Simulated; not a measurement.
# ²³Na MAS NMR of NaCNS at two fields

NaCNS (space group Pnma, No. 62). The field gradients at the nuclei come from a PBEsol calculation by the program. ²³Na has spin 3/2. Drawn is its central transition under fast spinning, to second order in the quadrupolar coupling, with 0.25 ppm of broadening; dotted lines mark the isotropic shift.

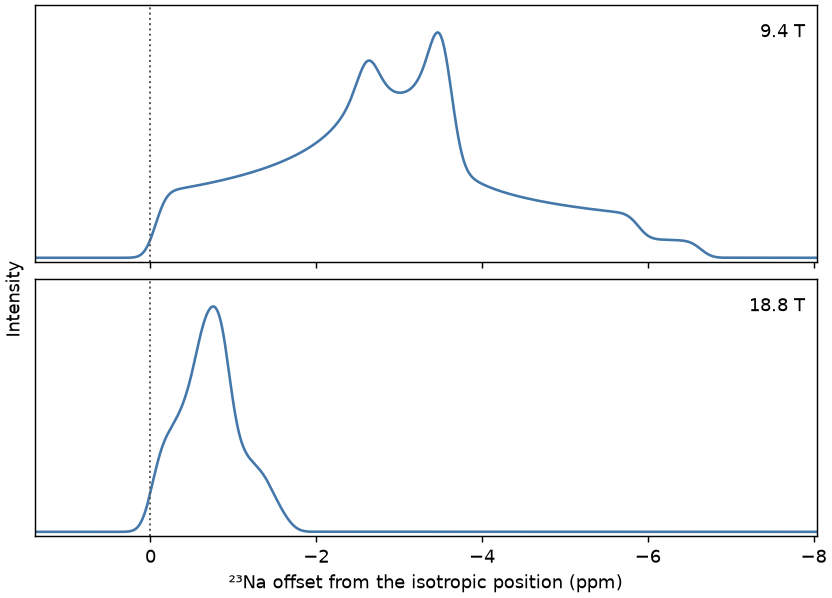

```
site                             neighbours  atoms in the computed cell  C_Q (MHz)     η
  Na  three N and three S at 2.42 to 2.94 Å                           4       1.05  0.74
```

The steps and horns of the line aren't separate sites; they belong to crystallites turned differently against the field. The second-order effect pulls the line to the right of its isotropic position, the centre of gravity of Na by 2.9 ppm at 9.4 T and by 0.7 ppm at 18.8 T. In ppm it falls with the square of the field, so the line also narrows by the same factor, 4.0.

Measured cost: 3.3 s on 4 threads of AMD EPYC 7R43 (Zen 3), shared host (SCF and fields at the nuclei, PBEsol, NaCSN, 16 atoms, k-mesh 2×5×3, cutoff 420 eV).
